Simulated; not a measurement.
# The substitutional impurity Cl_O in SiO2 (P3_221) at charge 0

How does the lattice of SiO2 (P3_221) respond to Cl_O at charge 0, and which states lie at the filling edge? The model is a cell of 72 host atoms with 1 O taken out and 1 Cl put in.

Method: plane-wave PAW DFT, PBEsol and r2SCAN; relaxation and single points of a defect supercell.

**1. The starting structure**

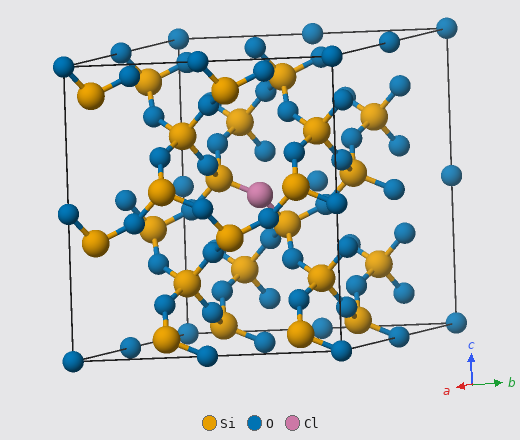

Start, viewed slightly off an axis; silicon orange, oxygen blue, chlorine pink. Bonds to atoms that aren't drawn are left out. Some periodic images of atoms are drawn too.

The cell holds 72 atoms: 24 Si, 47 O and 1 Cl. Its edges and angles: a = 9.896 Å, b = 9.896 Å, c = 10.882 Å, α = 90.0°, β = 90.0°, γ = 120.0°. It derives from SiO2 (space group P3_221). Nearest the centre at fractional (0.294, 0.427, 0.441): Cl5 at 0.00 Å, Si11 at 1.62 Å, Si21 at 1.62 Å, O17 at 2.63 Å, O7 at 2.64 Å, O25 at 2.64 Å, O27 at 2.65 Å, O4 at 2.67 Å.

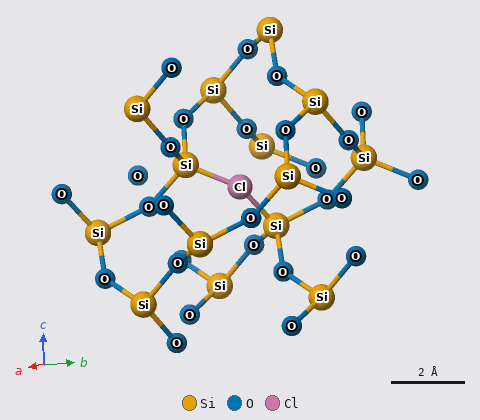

The atoms within 5 Å of the centre. Bonds to atoms that aren't drawn are left out.

Coordinates:

```xyz
72
Lattice="9.8965 0.0000 0.0000 -4.9482 8.5706 0.0000 0.0000 0.0000 10.8825" Properties=species:S:1:pos:R:3 pbc="T T T"
Si   -1.1635    2.0152    1.8137
Si    1.3106    2.2701    0.0000
Si    2.3270    0.0000    3.6275
O    -1.0939    3.1405    2.9817
Cl    0.7926    3.6624    4.7954
O     0.3013    1.7677    1.1679
O     1.3802    1.1448    4.2733
O     2.7754    2.5176    0.6458
O     3.2668    0.6229    2.4595
Si   -1.1635    2.0152    7.2550
Si    1.3106    2.2701    5.4412
Si    2.3270    0.0000    9.0687
O    -1.0939    3.1405    8.4229
O     0.7926    3.6624   10.2367
O     0.3013    1.7677    6.6092
O     1.3802    1.1448    9.7145
O     2.7754    2.5176    6.0870
O     3.2668    0.6229    7.9008
Si   -3.6376    6.3005    1.8137
Si   -1.1635    6.5554    0.0000
Si   -0.1471    4.2853    3.6275
O    -3.5680    7.4258    2.9817
O    -1.6815    7.9477    4.7954
O    -2.1728    6.0530    1.1679
O    -1.0939    5.4301    4.2733
O     0.3013    6.8029    0.6458
O     0.7926    4.9082    2.4595
Si   -3.6376    6.3005    7.2550
Si   -1.1635    6.5554    5.4412
Si   -0.1471    4.2853    9.0687
O    -3.5680    7.4258    8.4229
O    -1.6815    7.9477   10.2367
O    -2.1728    6.0530    6.6092
O    -1.0939    5.4301    9.7145
O     0.3013    6.8029    6.0870
O     0.7926    4.9082    7.9008
Si    3.7848    2.0152    1.8137
Si    6.2589    2.2701    0.0000
Si    7.2752    0.0000    3.6275
O     3.8543    3.1405    2.9817
O     5.7409    3.6624    4.7954
O     5.2495    1.7677    1.1679
O     6.3284    1.1448    4.2733
O     7.7236    2.5176    0.6458
O     8.2150    0.6229    2.4595
Si    3.7848    2.0152    7.2550
Si    6.2589    2.2701    5.4412
Si    7.2752    0.0000    9.0687
O     3.8543    3.1405    8.4229
O     5.7409    3.6624   10.2367
O     5.2495    1.7677    6.6092
O     6.3284    1.1448    9.7145
O     7.7236    2.5176    6.0870
O     8.2150    0.6229    7.9008
Si    1.3106    6.3005    1.8137
Si    3.7848    6.5554    0.0000
Si    4.8011    4.2853    3.6275
O     1.3802    7.4258    2.9817
O     3.2668    7.9477    4.7954
O     2.7754    6.0530    1.1679
O     3.8543    5.4301    4.2733
O     5.2495    6.8029    0.6458
O     5.7409    4.9082    2.4595
Si    1.3106    6.3005    7.2550
Si    3.7848    6.5554    5.4412
Si    4.8011    4.2853    9.0687
O     1.3802    7.4258    8.4229
O     3.2668    7.9477   10.2367
O     2.7754    6.0530    6.6092
O     3.8543    5.4301    9.7145
O     5.2495    6.8029    6.0870
O     5.7409    4.9082    7.9008
```

The host's dielectric constants go in as inputs: (2.49, 2.49, 2.52) for the electrons alone, (4.63, 4.63, 4.85) with the ions, from a response run on this crystal (DFPT, PBEsol) at that run's own cell.

The cell's shortest repeat is 9.9 Å.

The run is spin-polarised, with the moment locked to 1 μB.

**2. Relaxation, PBEsol**

Each atom starts 0.05 Å or so off its site in a random direction. Forces are taken at one point at (¼, ¼, ¼). The electron count is odd, so at least one spin is unpaired; this run locks the moment at 1 μB.

The input, q0_M1.relax/input.yaml:

```yaml
crystal:
  lattice:
    - [4.94823701, 0.0, 0.0]
    - [-2.4741185, 4.28529895, 0.0]
    - [0.0, 0.0, 5.44124108]
  atoms:
    - { symbol: Si, position: [0.0, 0.47026278, 0.33333333] }
    - { symbol: Si, position: [0.52973722, 0.52973722, 0.0] }
    - { symbol: Si, position: [0.47026278, 0.0, 0.66666667] }
    - { symbol: O, position: [0.14535761, 0.73286517, 0.54798097] }
    - { symbol: O, position: [0.58750755, 0.85464239, 0.8813143] }
    - { symbol: O, position: [0.26713483, 0.41249245, 0.21464764] }
    - { symbol: O, position: [0.41249245, 0.26713483, 0.78535236] }
    - { symbol: O, position: [0.85464239, 0.58750755, 0.1186857] }
    - { symbol: O, position: [0.73286517, 0.14535761, 0.45201903] }
  supercell: [2, 2, 2]
  defects: [{ substitution: { at: 4, symbol: Cl } }]
basis:
  ecutwfc: 420
  xc_grid: 2
hamiltonian:
  xc: pbesol
  pseudopotentials: { kind: paw, paw: { folder: soft_1 }, xc_functional: pbe }
kpoints:
  mp_grid: { grid: [1, 1, 1], shift: [0.25, 0.25, 0.25] }
magnetization:
  spin_polarized: true
  initial_magnetization: 1
  spin_locking: { lock_magnetization: hard }
scf:
  occupations: { method: fixed }
  max_iter: 80
output:
  forces: true
  charged_corrections: { epsilon: [2.49, 2.49, 2.52], static_epsilon: [4.63, 4.63, 4.85] }
relax:
  f_tol: 0.02
  max_steps: 80
  random_displacement: { amplitude: 0.05, seed: 6290 }
checkpoint:
  write: "../q0_M1.relax.run"
  compress: false
  write_wavefunctions: true
  write_every: 100000
```

On the command line:

```console
dft run input.yaml --threads 4 --pin off --max-ram 7536MiB --backend cpu --events-out ev --progress --plain --runs-dir out
```

Numbers of over 12 decimals in the logs are rounded to 6 here.

Output:

```text
[... repeated set-up lines and file paths are left out, and long positions are rounded to six places ...]
Engine: dft, aarch64-unknown-linux-gnu
Pseudopotentials: kind: paw
Pseudopotential: Si, paw, valence charge 4, recommended cutoff 420 eV (normal), soft_1/Si.paw
Pseudopotential: O, paw, valence charge 6, recommended cutoff 420 eV (normal), soft_1/O.paw
Pseudopotential: Cl, paw, valence charge 7, recommended cutoff 420 eV (normal), soft_1/Cl.paw
Functional definition: PBEsol
  exchange = pbesol_x
  correlation = pbesol_c
Crystal: 72 atoms, lattice volume = 923.038 Å³
Basis set: ecut = 420 eV, 18049 PW (Γ), exchange–correlation on 144×144×150 points (8 copies of the dense FFT grid, shifted against one another)
Bands: 265, of which v1, the nominal top of the filled ones, is band 193 counted from 1 (192 counted from 0)
Symmetry: 1 space group operations
k-points: 1
Non-local potential: Si, projectors of the file, l = 0: 2, l = 1: 2, l = 2: 1
Non-local potential: O, projectors of the file, l = 0: 2, l = 1: 2, l = 2: 1
Non-local potential: Cl, projectors of the file, l = 0: 2, l = 1: 2, l = 2: 1
PAW form: soft (Blöchl's): semilocal exchange-correlation on the pseudo side does not see the compensation charge
PAW frozen core: Si, regenerated for the run's functional, and the local potential with it (the file was generated under x = pbe(κ = 0.804, μ = 0.219515), c = pbe(β = 0.066725))
PAW frozen core: O, regenerated for the run's functional, and the local potential with it (the file was generated under x = pbe(κ = 0.804, μ = 0.219515), c = pbe(β = 0.066725))
PAW frozen core: Cl, regenerated for the run's functional, and the local potential with it (the file was generated under x = pbe(κ = 0.804, μ = 0.219515), c = pbe(β = 0.066725))
PAW one-centre angular grid: Si, 110 points (default); XC on 64 Gauss nodes
PAW one-centre angular grid: O, 110 points (default); XC on 64 Gauss nodes
PAW one-centre angular grid: Cl, 110 points (default); XC on 64 Gauss nodes
Initial density: superposition of atomic densities (chi_scale 0.1, normalization cell, long waves kept (reshape's long-wave potential 0.22 eV rms))
Starting moments: Σ|m| = 1 μB on 72 of 72 sites
Initial wavefunctions: pseudopotential atomic-orbital guess
Functional: x = pbesol(κ = 0.804, μ = 0.123457), c = pbesol(β = 0.046)
SCF iter   1: F=—  HF=-42437.749833 eV  |F-HF|=—  |Δ(HF+E_count)|=         —  Δρ=6.11e-2 (↑6.04e-2 ↓6.11e-2)  dr2=1.23e2  dr2_m=1.50e-1  M=1.000 μB ∫|m|=1.039 μB  β_m=0.30  ethr=3.10e-3  ⟨swp⟩=7.5  Hψ=2061  notcnv=0  defer=138
preconditioner: auto → Resta (q_TF=auto, 2.358 Å⁻¹)  ε∞=3.2  [insulator: Δε(μ)=0.075 eV  Ē_g=14.061 eV  n_scr=212 (ndim 8)  ℏωp=20.8 eV  f_vac=0.004  ε∞_Penn≈3.2]
spin=Collinear: Resta preconditioning applied to the charge; magnetization (m = ρ↑ − ρ↓) channel mixes plain (no charge-response kernel on spin).
SCF iter   2: F=—  HF=-42409.932735 eV  |F-HF|=—  |Δ(HF+E_count)|=    2.78e1  Δρ=2.93e-2 (↑2.91e-2 ↓2.93e-2)  dr2=2.93e1  dr2_m=7.66e-2  M=1.000 μB ∫|m|=1.033 μB  β_m=0.42  ethr=3.10e-3  ⟨swp⟩=3.0  Hψ=946  notcnv=0  defer=140
SCF iter   3: F=—  HF=-42403.157410 eV  |F-HF|=—  |Δ(HF+E_count)|=    6.78e0  Δρ=1.23e-2 (↑1.23e-2 ↓1.20e-2)  dr2=2.84e0  dr2_m=1.42e-2  M=1.000 μB ∫|m|=1.177 μB  β_m=0.67  ethr=3.10e-3  ⟨swp⟩=3.0  Hψ=848  notcnv=0  defer=140
SCF iter   4: F=—  HF=-42402.995161 eV  |F-HF|=—  |Δ(HF+E_count)|=   1.62e-1  Δρ=1.37e-3 (↑1.27e-3 ↓1.37e-3)  dr2=5.55e-2  dr2_m=1.21e-3  M=1.000 μB ∫|m|=1.120 μB  β_m=0.81  ethr=7.38e-4  ⟨swp⟩=4.0  Hψ=1022  notcnv=0  defer=141
SCF iter   5: F=—  HF=-42403.050414 eV  |F-HF|=—  |Δ(HF+E_count)|=   5.53e-2  Δρ=6.43e-4 (↑6.14e-4 ↓6.43e-4)  dr2=1.15e-2  dr2_m=1.12e-4  M=1.000 μB ∫|m|=1.065 μB  β_m=0.84  ethr=1.44e-5  ⟨swp⟩=4.0  Hψ=829  notcnv=0  defer=141
SCF iter   6: F=—  HF=-42403.058943 eV  |F-HF|=—  |Δ(HF+E_count)|=   8.53e-3  Δρ=3.89e-4 (↑3.86e-4 ↓3.89e-4)  dr2=3.89e-3  dr2_m=1.61e-5  M=1.000 μB ∫|m|=1.055 μB  β_m=0.75  ethr=2.98e-6  ⟨swp⟩=3.0  Hψ=795  notcnv=0  defer=141
SCF iter   7: F=—  HF=-42403.058538 eV  |F-HF|=—  |Δ(HF+E_count)|=   4.05e-4  Δρ=7.63e-5 (↑7.63e-5 ↓6.98e-5)  dr2=1.74e-4  dr2_m=3.14e-6  M=1.000 μB ∫|m|=1.054 μB  β_m=0.86  ethr=1.01e-6  ⟨swp⟩=2.0  Hψ=769  notcnv=0  defer=141
SCF iter   8: F=—  HF=-42403.058830 eV  |F-HF|=—  |Δ(HF+E_count)|=   2.92e-4  Δρ=3.63e-5 (↑3.63e-5 ↓3.60e-5)  dr2=3.61e-5  dr2_m=1.31e-7  M=1.000 μB ∫|m|=1.054 μB  β_m=0.77  ethr=4.53e-8  ⟨swp⟩=2.5  Hψ=790  notcnv=0  defer=141
SCF iter   9: F=—  HF=-42403.058846 eV  |F-HF|=—  |Δ(HF+E_count)|=   1.62e-5  Δρ=1.02e-5 (↑1.01e-5 ↓1.02e-5)  dr2=2.91e-6  dr2_m=4.45e-8  M=1.000 μB ∫|m|=1.054 μB  β_m=0.75  ethr=2.60e-9  ⟨swp⟩=5.0  Hψ=1694  notcnv=0
SCF iter  10: F=-42403.058850 eV  HF=-42403.058849 eV  |F-HF|=4.24e-7  |Δ(HF+E_count)|=   3.07e-6  Δρ=2.41e-6 (↑2.41e-6 ↓2.14e-6)  dr2=1.94e-7  dr2_m=4.55e-9  M=1.000 μB ∫|m|=1.054 μB  ethr=7.57e-10  ⟨swp⟩=3.5  Hψ=1213  notcnv=0
SCF 1 converged in 10 iterations: F = -42403.058850 eV  dr2 = 1.94e-7
  greatest PAW one-centre occupation: 0.926 electrons in one spin orbital (limit 2), on the Cl atom at site 4 (counted from 0), in its partial waves of l = 0
relax step   1: F+E_penalty+E_count = -42403.05884969 eV  Δ(F+E_penalty+E_count) = +0.000e0 eV  max|allowed force component| = 1.613e1 eV/Å  Δτ_max = 0.0000 Å  (10 SCF iters, dr2 threshold 1.00e-5 eV, accepted)
[... the SCF cycles and remarks between the steps are left out from here to the last step ...]
relax step   2: F+E_penalty+E_count = -42410.74502770 eV  Δ(F+E_penalty+E_count) = -7.686e0 eV  max|allowed force component| = 7.051e0 eV/Å  Δτ_max = 0.1970 Å  (10 SCF iters, dr2 threshold 1.00e-4 eV, accepted)
relax step   3: F+E_penalty+E_count = -42413.91656874 eV  Δ(F+E_penalty+E_count) = -3.172e0 eV  max|allowed force component| = 1.366e0 eV/Å  Δτ_max = 0.1948 Å  (6 SCF iters, dr2 threshold 1.00e-4 eV, accepted)
relax step   4: F+E_penalty+E_count = -42414.55500028 eV  Δ(F+E_penalty+E_count) = -6.384e-1 eV  max|allowed force component| = 7.380e-1 eV/Å  Δτ_max = 0.2000 Å  (7 SCF iters, dr2 threshold 1.00e-4 eV, accepted)
relax step   5: F+E_penalty+E_count = -42414.77885600 eV  Δ(F+E_penalty+E_count) = -2.239e-1 eV  max|allowed force component| = 4.991e-1 eV/Å  Δτ_max = 0.2000 Å  (7 SCF iters, dr2 threshold 3.40e-5 eV, accepted)
relax step   6: F+E_penalty+E_count = -42414.85133367 eV  Δ(F+E_penalty+E_count) = -7.248e-2 eV  max|allowed force component| = 4.127e-1 eV/Å  Δτ_max = 0.0787 Å  (6 SCF iters, dr2 threshold 7.27e-5 eV, accepted)
[...]
relax step  10: F+E_penalty+E_count = -42415.36509370 eV  Δ(F+E_penalty+E_count) = -1.316e-1 eV  max|allowed force component| = 7.080e-1 eV/Å  Δτ_max = 0.2000 Å  (6 SCF iters, dr2 threshold 1.00e-4 eV, accepted)
relax step  11: F+E_penalty+E_count = -42415.36007297 eV  Δ(F+E_penalty+E_count) = +5.021e-3 eV  max|allowed force component| = 9.772e-1 eV/Å  Δτ_max = 0.1410 Å  (6 SCF iters, dr2 threshold 1.00e-4 eV, rejected (line search))
relax step  12: F+E_penalty+E_count = -42415.42232036 eV  Δ(F+E_penalty+E_count) = -5.723e-2 eV  max|allowed force component| = 3.474e-1 eV/Å  Δτ_max = 0.0705 Å  (9 SCF iters, accepted)
relax step  13: F+E_penalty+E_count = -42415.44451503 eV  Δ(F+E_penalty+E_count) = -2.219e-2 eV  max|allowed force component| = 2.169e-1 eV/Å  Δτ_max = 0.0976 Å  (6 SCF iters, dr2 threshold 2.90e-5 eV, accepted)
relax step  14: F+E_penalty+E_count = -42415.44147802 eV  Δ(F+E_penalty+E_count) = +3.037e-3 eV  max|allowed force component| = 2.788e-1 eV/Å  Δτ_max = 0.1500 Å  (7 SCF iters, dr2 threshold 1.13e-5 eV, rejected (line search))
relax step  15: F+E_penalty+E_count = -42415.46159061 eV  Δ(F+E_penalty+E_count) = -1.708e-2 eV  max|allowed force component| = 5.465e-2 eV/Å  Δτ_max = 0.0724 Å  (9 SCF iters, accepted)
relax step  16: F+E_penalty+E_count = -42415.46279876 eV  Δ(F+E_penalty+E_count) = -1.208e-3 eV  max|allowed force component| = 3.874e-2 eV/Å  Δτ_max = 0.0182 Å  (7 SCF iters, accepted)
relax step  17: F+E_penalty+E_count = -42415.46256264 eV  Δ(F+E_penalty+E_count) = +2.361e-4 eV  max|allowed force component| = 5.836e-2 eV/Å  Δτ_max = 0.0278 Å  (7 SCF iters, rejected (line search))
SCF iter   1: F=—  HF=-42415.465307 eV  |F-HF|=—  |Δ(HF+E_count)|=         —  Δρ=2.81e-4 (↑2.67e-4 ↓2.81e-4)  dr2=1.90e-3  dr2_m=4.97e-5  M=1.000 μB ∫|m|=1.040 μB  β_m=0.30  ethr=4.83e-6  ⟨swp⟩=6.0  Hψ=1250  notcnv=0  defer=141
SCF iter   2: F=—  HF=-42415.465000 eV  |F-HF|=—  |Δ(HF+E_count)|=   3.08e-4  Δρ=1.99e-4 (↑1.91e-4 ↓1.99e-4)  dr2=9.33e-4  dr2_m=2.60e-5  M=1.000 μB ∫|m|=1.040 μB  β_m=0.65  ethr=4.93e-7  ⟨swp⟩=1.5  Hψ=547  notcnv=0  defer=141
SCF iter   3: F=—  HF=-42415.464782 eV  |F-HF|=—  |Δ(HF+E_count)|=   2.18e-4  Δρ=3.72e-5 (↑3.66e-5 ↓3.72e-5)  dr2=3.26e-5  dr2_m=3.60e-7  M=1.000 μB ∫|m|=1.040 μB  β_m=0.64  ethr=2.42e-7  ⟨swp⟩=2.5  Hψ=689  notcnv=0  defer=141
SCF iter   4: F=—  HF=-42415.463785 eV  |F-HF|=—  |Δ(HF+E_count)|=   9.97e-4  Δρ=1.40e-5 (↑1.40e-5 ↓1.40e-5)  dr2=4.87e-6  dr2_m=1.02e-7  M=1.000 μB ∫|m|=1.040 μB  β_m=0.69  ethr=8.47e-9  ⟨swp⟩=2.0  Hψ=767  notcnv=0  defer=136
SCF iter   5: F=—  HF=-42415.463785 eV  |F-HF|=—  |Δ(HF+E_count)|=   4.64e-7  Δρ=4.70e-6 (↑4.70e-6 ↓4.38e-6)  dr2=6.83e-7  dr2_m=1.29e-8  M=1.000 μB ∫|m|=1.040 μB  β_m=0.71  ethr=1.27e-9  ⟨swp⟩=2.5  Hψ=686  notcnv=0  defer=136
SCF iter   6: F=—  HF=-42415.463786 eV  |F-HF|=—  |Δ(HF+E_count)|=   2.10e-7  Δρ=1.90e-6 (↑1.86e-6 ↓1.90e-6)  dr2=1.22e-7  dr2_m=8.95e-10  M=1.000 μB ∫|m|=1.040 μB  β_m=0.78  ethr=2.60e-11  ⟨swp⟩=5.0  Hψ=1794  notcnv=0
SCF iter   7: F=-42415.463786 eV  HF=-42415.463786 eV  |F-HF|=9.66e-9  |Δ(HF+E_count)|=   3.37e-8  Δρ=1.00e-6 (↑1.00e-6 ↓9.60e-7)  dr2=2.95e-8  dr2_m=8.08e-11  M=1.000 μB ∫|m|=1.040 μB  ethr=2.60e-11  ⟨swp⟩=4.0  Hψ=1599  notcnv=0
SCF 18 converged in 7 iterations: F = -42415.463786 eV  dr2 = 2.95e-8
relax step  18: F+E_penalty+E_count = -42415.46378567 eV  Δ(F+E_penalty+E_count) = -9.869e-4 eV  max|allowed force component| = 1.765e-2 eV/Å  Δτ_max = 0.0134 Å  (7 SCF iters, accepted)
NSCF: frozen V_eff on 1 k-points
the band table was solved once a step of the walk had ended and its energy, with any forces and stress, was formed, with the checks that follow a solve (2876 applications of the Hamiltonian). They found nothing against the state; [...]
SCF converged after 7 iterations
Stability checked in part: among states of this total moment the steps that led to this state did not find it unstable. No probe was made; neither looks for a lower state of another moment (fixed_total_moment; see scf.lower_state_search)
Magnetization: 1.0000 μB (193.0000 up, 192.0000 down)
Absolute magnetization: 1.0408 μB (∫|ρ↑−ρ↓|, with the PAW one-centre terms)
Spin contamination: 0.0018 ħ² per cell (⟨S²⟩ above its minimum at these occupations)
Per-site moments (μB) at R_I (Å): [(5.0473517513769525e-5, 0.666454), (2.5541248808310247e-5, 0.668447), (0.00334696, 0.666622), [... 69 left out ...]
Free energy (F): -42415.463786 eV
Harris-Foulkes:  -42415.463786 eV  (|F-HF|=9.66e-9)
Internal energy: -42415.463786 eV  (E = F + TS)
E sigma→0 (E₀):  -42415.463786 eV
Fermi energy:    6.049661 (↑ 6.049661, ↓ 2.458625) eV
--- Per-component energies (eV) ---
  E_band       = -1659.059741
  E_kinetic    = 9276.837389
  E_local      = -23152.684864  (includes V_loc(G=0)·N_el)
  E_nonlocal   = 3039.987004
  E_hartree    = 8440.565475
  E_xc         = -4796.450376
  E_vxc        = -5560.066068  (∫ρ·V_xc dr)
  E_paw        = -20018.352313  (= ΣΔE_a)
  E_vpaw       = -2144.302354  (= ΣTr[D̂ρ^β])
  E_aug_tail   = 0.039281  (compensation charges beyond the density's cutoff)
  E_ewald      = -15207.899804
  E_core_change = 2.494421  (= ΣΔE_core)
  E_smearing   = -0.000000  (= −TS)
  E_closure    = 0.000000  (closes the sum)
  Σ components = -42415.463786   (vs F -42415.463786, Δ=0.00e0)
--- Forces (eV/Å), atoms counted from 1 ---
  atom   1  Si    -0.00238987     0.00447418     0.00107221
  atom   2  Si     0.00296049    -0.00222787    -0.00615051
  [... 1 atom left out ...]
  atom   4  O     -0.00234733    -0.00588125    -0.00120899
  atom   5  Cl     0.01764611     0.00076141     0.00672282
  [... 1 atom left out ...]
  atom   7  O     -0.00446446     0.00158037    -0.00208439
  [... 3 atoms left out ...]
  atom  11  Si     0.00478168    -0.01564550     0.01164725
  [... 3 atoms left out ...]
  atom  15  O      0.00779180    -0.00022379    -0.00651731
  [... 1 atom left out ...]
  atom  17  O     -0.00419945     0.01146836    -0.00943186
  [... 3 atoms left out ...]
  atom  21  Si    -0.00526337    -0.00044497    -0.01510763
  [... 3 atoms left out ...]
  atom  25  O     -0.00081165     0.00119494     0.00752769
  [... 1 atom left out ...]
  atom  27  O     -0.01371883    -0.00507663     0.00701937
  [... 8 atoms left out ...]
  atom  36  O      0.00237407    -0.00352793    -0.00273817
  [... 36 atoms left out ...]
  max |Σ_I F_I| component: 2.49e-5 eV/Å
--- Band table (eV) ---
  k-point 0 ↑: bands = ["-16.7219", "-16.5940", "-16.5374", "-16.4899", [... 257 left out ...] "14.0393", "14.0953", "14.1161", "14.1617"]
  k-point 0 ↓: bands = ["-16.7202", "-16.5919", "-16.5357", "-16.4878", [... 257 left out ...] "14.0519", "14.1097", "14.1283", "14.1854"]
--- Relaxed structure (18 steps of the walk, 15 accepted, 0 SCFs on fresh bases) ---
  F+E_penalty+E_count = -42415.46378567 eV   max|allowed force component| = 1.765e-2 eV/Å
  atoms:
    - { symbol: Si, position: [-0.000237, 0.233565, 0.167688] }
    - { symbol: Si, position: [0.269884, 0.272492, 0.001254] }
    [... 1 atom left out ...]
    - { symbol: O, position: [0.075773, 0.362279, 0.278755] }
    - { symbol: Cl, position: [0.408292, 0.505847, 0.395972] }
    [... 1 atom left out ...]
    - { symbol: O, position: [0.188697, 0.120529, 0.401650] }
    [... 3 atoms left out ...]
    - { symbol: Si, position: [0.241351, 0.246769, 0.515291] }
    [... 3 atoms left out ...]
    - { symbol: O, position: [0.120454, 0.169521, 0.632939] }
    [... 1 atom left out ...]
    - { symbol: O, position: [0.415158, 0.280744, 0.560251] }
    [... 3 atoms left out ...]
    - { symbol: Si, position: [0.232757, 0.522831, 0.311105] }
    [... 3 atoms left out ...]
    - { symbol: O, position: [0.192510, 0.630932, 0.396215] }
    [... 1 atom left out ...]
    - { symbol: O, position: [0.326050, 0.600034, 0.185433] }
    [... 8 atoms left out ...]
    - { symbol: O, position: [0.361527, 0.564702, 0.720409] }
    [... 36 atoms left out ...]
```

Wall time 7.1 min (4 threads of Arm Neoverse V1, shared host); peak memory 2.7 GiB; 28 min of CPU time.

[end of part 1 of 3]

[Logs are printed without paths, hosts, clocks, repeated set-up lines and the standing remarks that a program may print on its own settings, such as how far it seeks lower states.]

[Hosts, paths, dates, database ids (printed as entryN), source tags and the programs' standing remarks are cut or masked in the printed files.]

[A defect's name tells the site on which it was built; relaxed atoms can leave that site.]

[For some hosts the program warned that the k-mesh of the response run may be too coarse for force constants and the static dielectric constant; such warnings are not shown here.]
